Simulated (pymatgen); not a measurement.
# Cu₅As₂ seen with X-rays and with neutrons

Cu₅As₂ in the triclinic space group P1̄, with a = 5.528 Å, b = 5.939 Å, c = 7.005 Å, α = 115.0°, β = 113.1° and γ = 90.0° (computed by DFT). The two patterns below are simulations from the same structure, for X-rays of 1.2398 Å and neutrons of 1.494 Å (without magnetic scattering). The axis d doesn’t depend on the wavelength, so lines of the same planes stand at the same place.

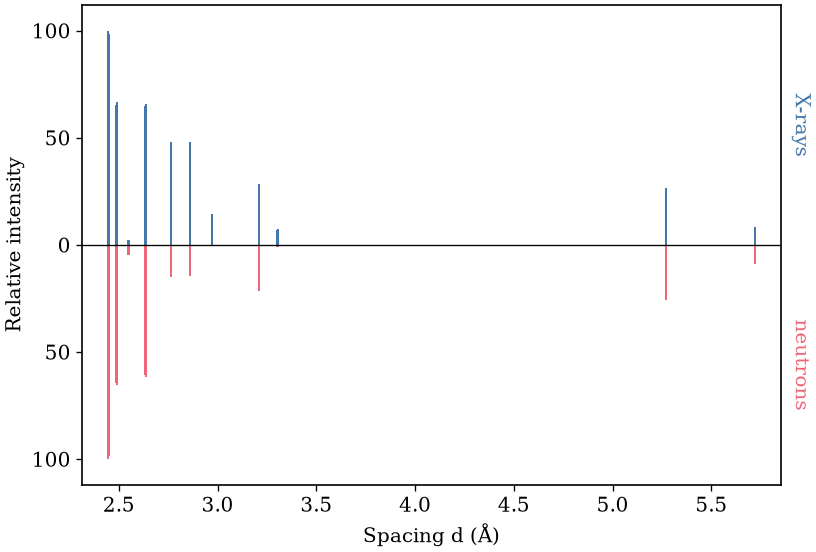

(21̄1̄), at d = 2.447 Å, is the strongest line with both in the range shown. (002) goes from 48 % with X-rays to 14 % with neutrons. X-rays scatter from electrons, so As with 33 of them outweighs Cu with 29, and the atoms' scattering falls off towards small d. Neutrons scatter from nuclei, without such a fall-off, and with scattering lengths that have nothing to do with the number of electrons: 6.6 fm for As and 7.7 fm for Cu. Both patterns are scaled to their strongest line in the range shown, and some weak lines are left out. Whether Cu₅As₂ takes this structure at room conditions isn't tested here.

Measured cost of the runs behind these results (pymatgen, Cu5As2), all on 1 thread of Intel Xeon 6975P-C (Granite Rapids), shared host:

| run | wall time |
| --- | --- |
| X-ray powder pattern | 1 s |
| neutron powder pattern | 1.2 s |
